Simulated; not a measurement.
# CH3Na: single points with varied inputs

Aim: run CH3Na under a spread of inputs, and see what each costs and gives.

Method: the settings change from run to run; program: unnamed code, Gaussian basis.

**1. The molecule**

An earlier PBE0-D4 in a triple-zeta def2 set relaxation fixed the geometry.

SMILES `[CH3][Na]`, 5 atoms, charge 0, spin multiplicity 1.

Atoms are counted from 1 here; the program's logs count them from 0.

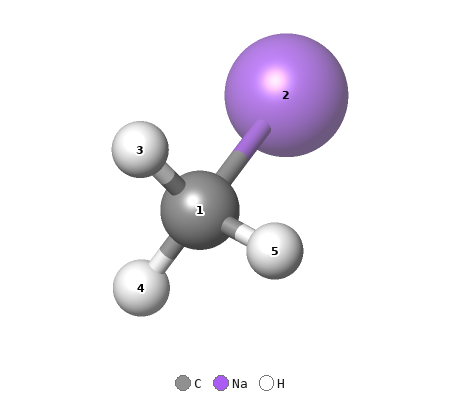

The structure; carbon grey, sodium purple, hydrogen white; atoms are numbered from 1 in the order of the file.

**2. HSE06/pcseg-2**

This run has high accuracy.

Contents of in.yaml:

```yaml
crystal:
  periodic: [false, false, false]
  atoms:
    - {symbol: C, position_ang: [-0.098712, -0.066636, -0.202637]}
    - {symbol: Na, position_ang: [0.994624, 0.455411, 1.752737]}
    - {symbol: H, position_ang: [-0.020200, -1.137974, -0.414189]}
    - {symbol: H, position_ang: [-1.160018, 0.192878, -0.132206]}
    - {symbol: H, position_ang: [0.334205, 0.482620, -1.045005]}
basis:
  gaussian: {orbitals: pcseg-2}
hamiltonian: {xc: {name: HSE06}}
accuracy: high
```

On the command line:

```console
$ dft run in.yaml --threads 2 --pin off --events-out ev --progress --plain --max-ram 22528MiB --backend cpu
```

What it wrote:

```text
Functional definition: HSE06
  name "HSE06"
  cite "Heyd, Scuseria & Ernzerhof, J. Chem. Phys. 118, 8207 (2003) doi:10.1063/1.1564060"
  cite "Krukau, Vydrov, Izmaylov & Scuseria, J. Chem. Phys. 125, 224106 (2006) doi:10.1063/1.2404663"
  cite "Heyd & Scuseria, J. Chem. Phys. 120, 7274 (2004) doi:10.1063/1.1668634"
  cite "Ernzerhof & Perdew, J. Chem. Phys. 109, 3313 (1998) doi:10.1063/1.476928"
  cite "Perdew, Burke & Ernzerhof, Phys. Rev. Lett. 77, 3865 (1996) doi:10.1103/PhysRevLett.77.3865"
  parent pbe
  parameter a = 0.25
  parameter omega = 0.11/bohr
  # The whole range is PBE's own exchange, as in plane waves. The composition of these papers is wPBEh.
  exchange = pbe_x - a*pbe_x_sr(omega) + a*exact_x_sr(omega)
  correlation = pbe_c
1670 factors; integrals over basis functions are off by at most 3.2e-9 eV
97 factors; integrals over basis functions are off by at most 1.5e-9 eV
mean field evaluation 1: about -5487.0001 eV, gradient 6.3e1 eV
mean field evaluation 2: about -5456.9853 eV, gradient 8.9e1 eV
mean field evaluation 4: about -5497.2523 eV, gradient 2.0e0 eV
mean field evaluation 8: about -5497.2584 eV, gradient 1.5e-1 eV
mean field evaluation 16: about -5497.2585 eV, gradient 3.0e-6 eV
mean field -5497.25845881 eV, -202.0205221857 hartree, gradient 3.1e-9 eV, S^2 0.000000; 0 other end points of the search recorded, 0 dependent functions left out
reference -5497.25846375 eV, -202.0205223673 hartree; 10, 10 occupied and 81, 81 virtual orbitals, 1670 factors
Total energy: -5497.25846375 eV, -202.0205223673 hartree
```

Run time: 1.9 s. Hardware: 2 threads of AMD EPYC 7R13, shared host.

**3. HSE06/pcseg-2**

Options: density fitting with def2-universal-jkfit.

in.yaml: that of step 2 with these lines changed.

```diff
@@ -9,4 +9,4 @@
 basis:
-  gaussian: {orbitals: pcseg-2}
+  gaussian: {orbitals: pcseg-2, fitting: {mean_field: def2-universal-jkfit}}
 hamiltonian: {xc: {name: HSE06}}
-accuracy: high
+output: {forces: true}
```

Launched as before.

What it wrote:

```text
Functional definition: HSE06
  name "HSE06"
  cite "Heyd, Scuseria & Ernzerhof, J. Chem. Phys. 118, 8207 (2003) doi:10.1063/1.1564060"
  cite "Krukau, Vydrov, Izmaylov & Scuseria, J. Chem. Phys. 125, 224106 (2006) doi:10.1063/1.2404663"
  cite "Heyd & Scuseria, J. Chem. Phys. 120, 7274 (2004) doi:10.1063/1.1668634"
  cite "Ernzerhof & Perdew, J. Chem. Phys. 109, 3313 (1998) doi:10.1063/1.476928"
  cite "Perdew, Burke & Ernzerhof, Phys. Rev. Lett. 77, 3865 (1996) doi:10.1103/PhysRevLett.77.3865"
  parent pbe
  parameter a = 0.25
  parameter omega = 0.11/bohr
  # The whole range is PBE's own exchange, as in plane waves. The composition of these papers is wPBEh.
  exchange = pbe_x - a*pbe_x_sr(omega) + a*exact_x_sr(omega)
  correlation = pbe_c
241 factors; integrals over basis functions are off by at most 1.1e0 eV
241 factors; integrals over basis functions are off by at most 2.0e-7 eV
mean field evaluation 1: about -5487.0042 eV, gradient 6.3e1 eV
mean field evaluation 2: about -5457.0333 eV, gradient 8.9e1 eV
mean field evaluation 4: about -5497.2500 eV, gradient 1.9e0 eV
mean field evaluation 8: about -5497.2595 eV, gradient 2.2e-2 eV
mean field -5497.25946080 eV, -202.0205590081 hartree, gradient 1.5e-5 eV, S^2 0.000000; 0 other end points of the search recorded, 0 dependent functions left out
the calculation of the forces begins
reference -5497.25951549 eV, -202.0205610178 hartree; 10, 10 occupied and 81, 81 virtual orbitals, 241 factors
Total energy: -5497.25951549 eV, -202.0205610178 hartree
Atom 0 at    -0.098712    -0.066636    -0.202637 Å, force    -0.041724    -0.019988    -0.074790 eV/Å
Atom 1 at     0.994624     0.455411     1.752737 Å, force     0.020524     0.009810     0.036730 eV/Å
Atom 2 at    -0.020200    -1.137974    -0.414189 Å, force     0.002055     0.022246     0.010454 eV/Å
Atom 3 at    -1.160018     0.192878    -0.132206 Å, force     0.023866    -0.003256     0.005069 eV/Å
Atom 4 at     0.334205     0.482620    -1.045005 Å, force    -0.004721    -0.008811     0.022536 eV/Å
Dipole moment:     0.574447     0.274284     1.027351 e Å
```

It took 0.6 s on 2 threads of AMD EPYC 7R13, shared host.

Largest force 0.088 eV/Å, dipole 5.81 D.

**4. PBEsol/aug-pcseg-2**

Options: D3(BJ) dispersion.

in.yaml: that of step 3 with these lines changed.

```diff
@@ -9,4 +9,3 @@
 basis:
-  gaussian: {orbitals: pcseg-2, fitting: {mean_field: def2-universal-jkfit}}
-hamiltonian: {xc: {name: HSE06}}
-output: {forces: true}
+  gaussian: {orbitals: aug-pcseg-2}
+hamiltonian: {xc: {name: PBEsol}, dispersion: d3bj}
```

The command is unchanged.

What it wrote:

```text
Functional definition: PBEsol
  name "PBEsol"
  cite "Perdew et al., Phys. Rev. Lett. 100, 136406 (2008) doi:10.1103/PhysRevLett.100.136406"
  cite "Perdew, Burke & Ernzerhof, Phys. Rev. Lett. 77, 3865 (1996) doi:10.1103/PhysRevLett.77.3865"
  parent pbesol
  exchange = pbesol_x
  correlation = pbesol_c
648 factors; their error is unknown
mean field evaluation 1: about -5467.3439 eV, gradient 7.4e1 eV
mean field evaluation 2: about -5410.8249 eV, gradient 1.2e2 eV
mean field evaluation 4: about -5481.2392 eV, gradient 7.4e0 eV
mean field evaluation 8: about -5481.4540 eV, gradient 2.8e-1 eV
mean field -5481.45414847 eV, -201.4397244931 hartree, gradient 7.4e-5 eV, S^2 0.000000; 0 other end points of the search recorded, 0 dependent functions left out
reference -5481.45421487 eV, -201.4397269334 hartree; 10, 10 occupied and 133, 133 virtual orbitals, 648 factors
Total energy: -5481.47260843 eV, -201.4404028843 hartree
```

Wall time 0.9 s (2 threads of AMD EPYC 7R13, shared host).

**5. SVWN5/6-31G***

This run has finite nuclei, relativity set to none.

in.yaml: that of step 4 with these lines changed.

```diff
@@ -9,3 +9,4 @@
 basis:
-  gaussian: {orbitals: aug-pcseg-2}
-hamiltonian: {xc: {name: PBEsol}, dispersion: d3bj}
+  gaussian: {orbitals: "6-31G*", nuclear_model: gaussian}
+hamiltonian: {xc: {name: SVWN5}, pseudopotentials: {relativity: none}}
+output: {forces: true}
```

The command is unchanged.

What it wrote:

```text
Functional definition: SVWN5
  name "SVWN5"
  cite "Dirac, Proc. Camb. Phil. Soc. 26, 376 (1930) doi:10.1017/S0305004100016108"
  cite "Slater, Phys. Rev. 81, 385 (1951) doi:10.1103/PhysRev.81.385"
  cite "Vosko, Wilk & Nusair, Can. J. Phys. 58, 1200 (1980) doi:10.1139/p80-159"
  exchange = slater_x
  correlation = vwn5_c
503 factors; their error is unknown
mean field evaluation 1: about -5456.5679 eV, gradient 6.3e1 eV
mean field evaluation 2: about -5414.0308 eV, gradient 1.0e2 eV
mean field evaluation 4: about -5466.5166 eV, gradient 1.1e1 eV
mean field evaluation 8: about -5467.0497 eV, gradient 1.5e-2 eV
mean field evaluation 16: about -5467.0011 eV, gradient 3.3e-5 eV
mean field -5467.00112433 eV, -200.9085856527 hartree, gradient 3.3e-5 eV, S^2 0.000000; 0 other end points of the search recorded, 0 dependent functions left out
the calculation of the forces begins
reference -5467.00118342 eV, -200.9085878243 hartree; 10, 10 occupied and 30, 30 virtual orbitals, 503 factors
Total energy: -5467.00118342 eV, -200.9085878243 hartree
Atom 0 at    -0.098712    -0.066636    -0.202637 Å, force     0.149128     0.071139     0.266533 eV/Å
Atom 1 at     0.994624     0.455411     1.752737 Å, force    -0.106796    -0.050981    -0.190970 eV/Å
Atom 2 at    -0.020200    -1.137974    -0.414189 Å, force     0.072248    -0.331217     0.013158 eV/Å
Atom 3 at    -1.160018     0.192878    -0.132206 Å, force    -0.303742     0.107749     0.106193 eV/Å
Atom 4 at     0.334205     0.482620    -1.045005 Å, force     0.189161     0.203310    -0.194914 eV/Å
Dipole moment:     0.413603     0.197483     0.739685 e Å
```

It took 0.25 s on 2 threads of AMD EPYC 7R13, shared host.

Largest force 0.339 eV/Å, dipole 4.18 D.

**6. revPBE/ANO-RCC-VTZP**

Options: multiplicity 3, restricted open-shell orbitals, atoms shaken by 0.08 Å.

Contents of in.yaml:

```yaml
crystal:
  periodic: [false, false, false]
  atoms:
    - {symbol: C, position_ang: [-0.100650, -0.222115, -0.317866]}
    - {symbol: Na, position_ang: [1.143475, 0.359816, 1.781530]}
    - {symbol: H, position_ang: [0.049976, -1.143665, -0.588834]}
    - {symbol: H, position_ang: [-1.174286, 0.215157, -0.141646]}
    - {symbol: H, position_ang: [0.300546, 0.640525, -1.111221]}
basis:
  gaussian: {orbitals: ANO-RCC-VTZP}
magnetization: {spin_polarized: false, initial_magnetization: 2}
hamiltonian: {xc: {name: revPBE}}
output: {forces: true}
```

Same command.

What it wrote:

```text
Functional definition: revPBE
  name "revPBE"
  cite "Zhang & Yang, Phys. Rev. Lett. 80, 890 (1998) doi:10.1103/PhysRevLett.80.890"
  cite "Perdew, Burke & Ernzerhof, Phys. Rev. Lett. 77, 3865 (1996) doi:10.1103/PhysRevLett.77.3865"
  parameter kappa = 1.245
  parameter beta = 0.06672455060314922
  exchange = pbe_x(kappa = kappa, mu = beta*pi^2/3)
  correlation = pbe_c(beta = beta)
734 factors; their error is unknown
mean field evaluation 1: about -5498.5420 eV, gradient 4.1e1 eV
mean field evaluation 2: about -5488.5669 eV, gradient 6.3e1 eV
mean field evaluation 4: about -5504.0451 eV, gradient 2.9e0 eV
mean field evaluation 8: about -5504.0777 eV, gradient 3.6e-2 eV
mean field evaluation 16: about -5504.0572 eV, gradient 2.5e-5 eV
mean field evaluation 32: about -5492.1265 eV, gradient 1.8e1 eV
mean field -5504.05717148 eV, -202.2703702679 hartree, gradient 3.6e-6 eV, S^2 2.000000; 2 other end points of the search recorded, 0 dependent functions left out
the calculation of the forces begins
reference -5504.05725056 eV, -202.2703731740 hartree; 11, 9 occupied and 95, 97 virtual orbitals, 734 factors
Total energy: -5504.05725056 eV, -202.2703731740 hartree
Relativity: scalar
Atom 0 at    -0.100650    -0.222115    -0.317866 Å, force    -2.728996     8.907259    -1.836136 eV/Å
Atom 1 at     1.143475     0.359816     1.781530 Å, force     0.304230     0.165832     0.514442 eV/Å
Atom 2 at     0.049976    -1.143665    -0.588834 Å, force     0.903534    -5.508323    -1.179740 eV/Å
Atom 3 at    -1.174286     0.215157    -0.141646 Å, force     1.646780    -1.362684     0.462578 eV/Å
Atom 4 at     0.300546     0.640525    -1.111221 Å, force    -0.125548    -2.202085     2.038855 eV/Å
Dipole moment:    -0.326969    -0.145823    -0.553957 e Å
```

Run time: 3.4 s. Hardware: 2 threads of AMD EPYC 7R13, shared host.

Largest force 9.495 eV/Å, dipole 3.17 D.

[end of part 1 of 2]
